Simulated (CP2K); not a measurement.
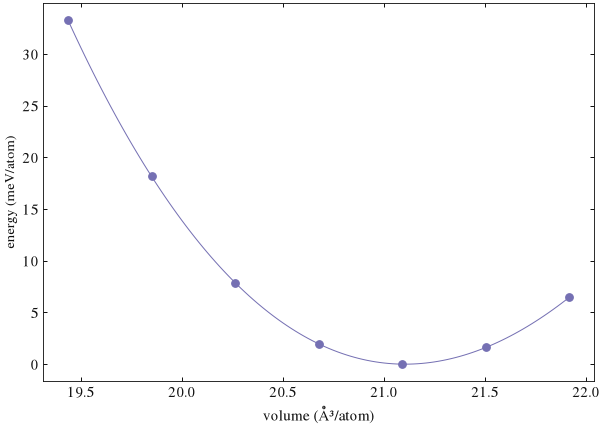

The plot gives the computed energy against volume for YCu, space group Pm-3m (No. 221).

Cell as given: a = 3.458 Å, b = 3.458 Å, c = 3.458 Å, α = 90.00°, β = 90.00°, γ = 90.00°; 2 atoms.

Computed with CP2K 2026.2: DFT in Gaussian orbitals with a plane-wave density, no spin polarisation; energies at scaled volumes of the given cell, shape and fractions fixed, counted from the fit's minimum, third-order Birch-Murnaghan fit. Level: PBE.

k mesh 8×8×8; occupations Fermi–Dirac; smearing width 0.05 eV; potentials GTH PBE with UZH TZVP basis; density cutoff 6123 eV; program settings ngrids 4, rel cutoff ry 60, cutoff ry 450, basis sets Y TZVP-MOLOPT-PBE-GTH-q11, basis sets Cu TZVP-MOLOPT-PBE-GTH-q11.

### What equilibrium volume and bulk modulus follow from the curve?

A third-order Birch–Murnaghan fit gives V0 = 21.10 Å³/atom, B0 = 70.5 GPa and B′ = 4.0.

The computed values:

```
volume (Å³/atom)  energy (meV/atom)
           19.44              33.25
           19.85              18.15
           20.26               7.87
           20.68               1.96
           21.09               0.00
           21.50               1.62
           21.92               6.48
```

The PBE equation of state behind this (2 atoms in its input) took 15 min of wall time on one thread of Intel Xeon Platinum 8488C (Sapphire Rapids). The host was shared with other jobs.
